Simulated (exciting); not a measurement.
# X-ray absorption near the O K edge of La₂O₃ from the Bethe–Salpeter equation

La₂O₃ (space group P3̄m1, No. 164), a = 3.931 Å and c = 6.112 Å. The absorbing O atom has six La at 2.72 Å and six O at 3.14 Å as nearest neighbours. The all-electron program exciting solved the Bethe–Salpeter equation for the O K edge on PBEsol bands, with 53 empty bands on 4 × 4 × 2 k-points and a Lorentzian half width of 0.45 eV. The legend names which part of the interaction between the excited electron and the core hole is kept.

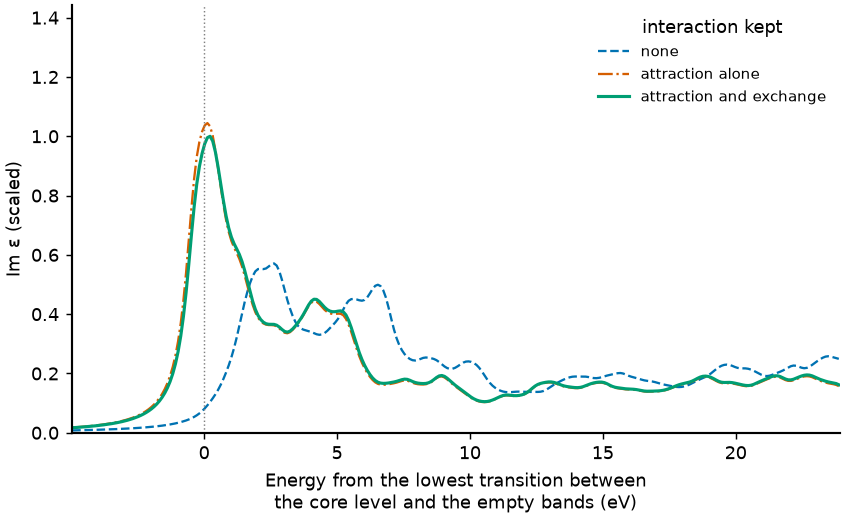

In the range drawn the curve without any interaction is highest at 2.6 eV, the one with the full interaction at 0.2 eV. Of the absorption drawn, the part below 3 eV rises from 19 to 40 %: the attraction between the electron and the hole moves weight down. The first bright line lies 0.5 eV below the plot's zero: there the electron is bound to the core hole, though the broadening merges the line with its neighbours. On 32 k-points such energies aren't converged. Small wiggles at higher energy come partly from the coarse mesh. Absolute edge energies aren't given, since Kohn–Sham levels miss them by far. The crystal has two inequivalent O sites; this is one of them. The cell comes from a calculation, not from diffraction.

Measured cost of the runs behind these results (exciting, PBEsol, LAPW, La2O3, 5 atoms), on shared hosts:

| run | k-mesh | empty bands | hardware | wall time |
| --- | --- | --- | --- | --- |
| SCF | 4×4×3 | – | 2 MPI ranks of Intel Xeon at 2.70GHz | 70 s |
| core-level BSE, from stored matrix elements | 4×4×2 | 53 | 2 MPI ranks of Intel Xeon at 2.70GHz | 30 min |
| independent-particle core spectrum, from stored matrix elements | 4×4×2 | 53 | 2 threads of Intel Xeon at 2.70GHz | 3 s |
| core-level BSE without exchange, from stored matrix elements | 4×4×2 | 53 | 2 threads of Intel Xeon at 2.70GHz | 86 s |

Each time is that of one step. Some steps read the files of earlier runs, which need not all be listed here.
